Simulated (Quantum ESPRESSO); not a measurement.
Consider CdO (Monteponite, Fm-3m).

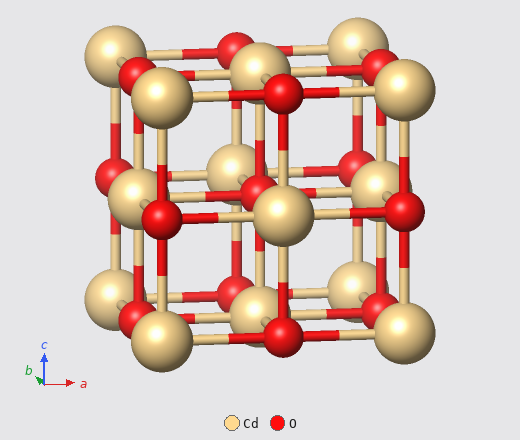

The structure (cadmium orange, oxygen red). Some periodic images of atoms are drawn too.

```xyz
2
Lattice="0.0000 2.3495 2.3495 2.3495 0.0000 2.3495 2.3495 2.3495 0.0000" Properties=species:S:1:pos:R:3 pbc="T T T"
Cd    0.0000    0.0000    0.0000
O     2.3495    2.3495    2.3495
```

Absorber: atom 1, with 6 O at 2.35 Å (octahedral, site symmetry m-3m). Method: Quantum ESPRESSO XSpectra, PBE, excited-electron core hole (neutral cell), 12-atom cell with 5.8 Å between holes, 5×5×5 k points, dipole transitions, Lorentzian half width 3.64 eV (not a setting of the program: the run's 0.4 eV curve was folded afterwards with a further Lorentzian).

**Question.** Where do the maxima of the Cd K edge fall?

Main maxima up to 30 eV above the zero (height): 7.9 eV (1.39) and 22.5 eV (0.89). A K edge sees empty p states on the absorber. 

The Cd K spectrum (energy from the energy zero of the input (xe0, at the border of filled and empty states); intensity scaled to a mean of 1 over the first 20 eV; folded afterwards to Lorentzian half width 3.64 eV; the points at xe0, where the cut of filled states can leave a spike, are interpolated):

```tsv
E (eV)	intensity
-2.0	0.33
-0.5	0.45
1.0	0.61
2.5	0.82
4.0	1.05
5.5	1.25
7.0	1.37
8.5	1.39
10.0	1.28
11.5	1.10
13.0	0.95
14.5	0.86
16.0	0.81
17.5	0.80
19.0	0.82
20.5	0.86
22.0	0.89
23.5	0.88
25.0	0.85
26.5	0.83
28.0	0.84
29.5	0.85
31.0	0.86
```

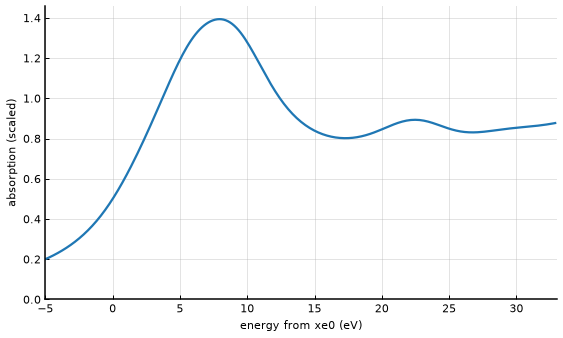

The Cd K edge.

The holes are only 5.8 Å apart, so the shape is probably not converged with cell size; no larger cell was run here. The structure is a published determination, not relaxed.

Wall times of the underlying runs (PBE, CdO, cutoff 47 Ry), all on 4 MPI ranks of Intel Xeon 6975P-C (Granite Rapids), shared host:

| program | run | atoms | k-mesh | core hole | wall time |
| --- | --- | --- | --- | --- | --- |
| Quantum ESPRESSO's pw.x | SCF | 2 | 10×10×10 | – | 5.9 s |
| Quantum ESPRESSO's pw.x | SCF | 12 | 5×5×5 | XCH | 90 s |
| Quantum ESPRESSO's xspectra.x | absorption spectrum | 12 | 5×5×5 | XCH | 2.4 min |

Each time is that of one step. Some steps read the files of earlier runs, which need not all be listed here.

[Banner, clock and machine lines of the logs are left out without a mark of their own.]

[Logs are printed without paths, hosts, clocks, repeated set-up lines and the standing remarks that a program may print on its own settings, such as how far it seeks lower states.]

[Hosts, paths, dates, database ids (printed as entryN), source tags and the programs' standing remarks are cut or masked in the printed files.]

[Lists of maxima count a maximum above −3 eV only where it reaches 4 % of the highest in the window and stands out from its surroundings by 2 % of it (1.5 % where it reaches 55 %); shoulders and weaker maxima are passed over, and of the rest the first, up to two pre-edge ones and the few strongest are named.]

[This study's Quantum ESPRESSO runs used version 7.5.]
